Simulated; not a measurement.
Run report: GeI3, single-point calculation

- system: GeI3, multiplicity 2
- method: UKS LC-wPBE with omega 0.3 1/bohr/def2-TZVPD

The geometry comes from this level: PBE0-D4/def2-SVPD.

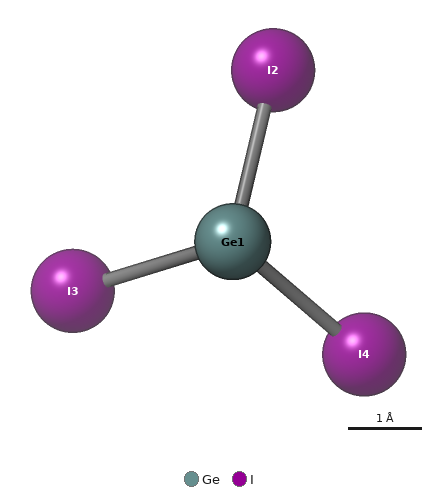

Figure 1. The structure (ball-and-stick view, seen at a tilt; atoms are numbered from 1 in the order of the input). Sticks mark near contacts. Bond lengths as drawn: Ge–I 2.70 Å.

The input
```yaml
crystal:
  periodic: [false, false, false]
  atoms:
    - {symbol: Ge, position_ang: [-0.038348, -0.000058, 0.960843]}
    - {symbol: I, position_ang: [2.388106, -0.032888, -0.224891]}
    - {symbol: I, position_ang: [-1.146468, 2.075408, -0.367231]}
    - {symbol: I, position_ang: [-1.203290, -2.042463, -0.368721]}
basis:
  gaussian: {orbitals: def2-TZVPD, initial_orbitals: start.molden}
magnetization: {spin_polarized: true, initial_magnetization: 1}
hamiltonian: {xc: {name: LC-wPBE, parameters: {omega: 0.3/bohr}}}
scf: {omitted_lower_state_checks: [starts]}
output: {orbitals: {seedname: orbitals}}
```

Launch command:
```bash
dft run in.yaml --threads 4 --pin off --events-out ev --progress --plain --max-ram 3916MiB
```

Output
```
Functional definition: LC-wPBE
  name "LC-wPBE"
  cite "Vydrov & Scuseria, J. Chem. Phys. 125, 234109 (2006) doi:10.1063/1.2409292"
  cite "Heyd & Scuseria, J. Chem. Phys. 120, 7274 (2004) doi:10.1063/1.1668634"
  cite "Ernzerhof & Perdew, J. Chem. Phys. 109, 3313 (1998) doi:10.1063/1.476928"
  cite "Perdew, Burke & Ernzerhof, Phys. Rev. Lett. 77, 3865 (1996) doi:10.1103/PhysRevLett.77.3865"
  parent pbe
  parameter omega = 0.4/bohr
  exchange = pbe_x_sr(omega) + exact_x_lr(omega)
  correlation = pbe_c
  with omega = 0.3/bohr from the input
these checks for a lower state are left out or cut short: starts
1615 factors; their error is unknown
412 factors; integrals over basis functions are off by at most 8.1e-5 eV
mean field evaluation 1: about -80816.8581 eV, gradient 6.8e0 eV
mean field evaluation 2: about -80816.9988 eV, gradient 2.2e-1 eV
mean field evaluation 4: about -80816.9757 eV, gradient 6.3e-3 eV
mean field -80816.97569357 eV, -2969.9690770252 hartree, gradient 3.6e-5 eV, S^2 0.774970; 0 other end points of the search recorded, 0 dependent functions left out
reference -80816.97569358 eV, -2969.9690770256 hartree; 54, 53 occupied and 177, 178 virtual orbitals, 1615 factors
Total energy: -80816.97569358 eV, -2969.9690770256 hartree
Checks for a lower state left out: starts
```

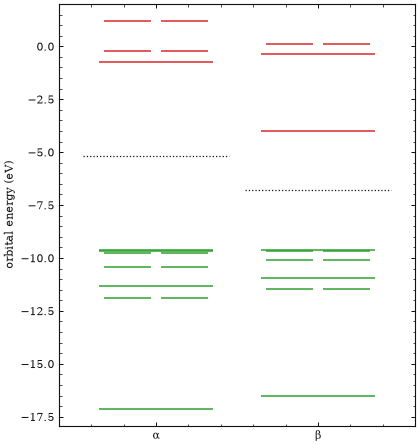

Figure 2. Orbital energies near the frontier for α and β spins; the dotted line parts filled from empty levels, and levels within 0.02 eV of each other stand side by side. α: highest filled −9.61 eV, lowest empty −0.74 eV, 8.87 eV apart; β: highest filled −9.61 eV, lowest empty −4.01 eV, 5.60 eV apart.

Results in brief

```tsv
quantity	value
outcome	converged
total energy	−80816.9757 eV
⟨S²⟩	0.775
SCF solution under orbital rotations	stable
HOMO (either spin)	−9.61 eV
LUMO (either spin)	−4.01 eV
hardware	4 threads of Arm Neoverse V2, 23 GiB of memory available, shared host
wall time	7.5 s (CPU time 28 s)
peak memory	0.69 GiB
```
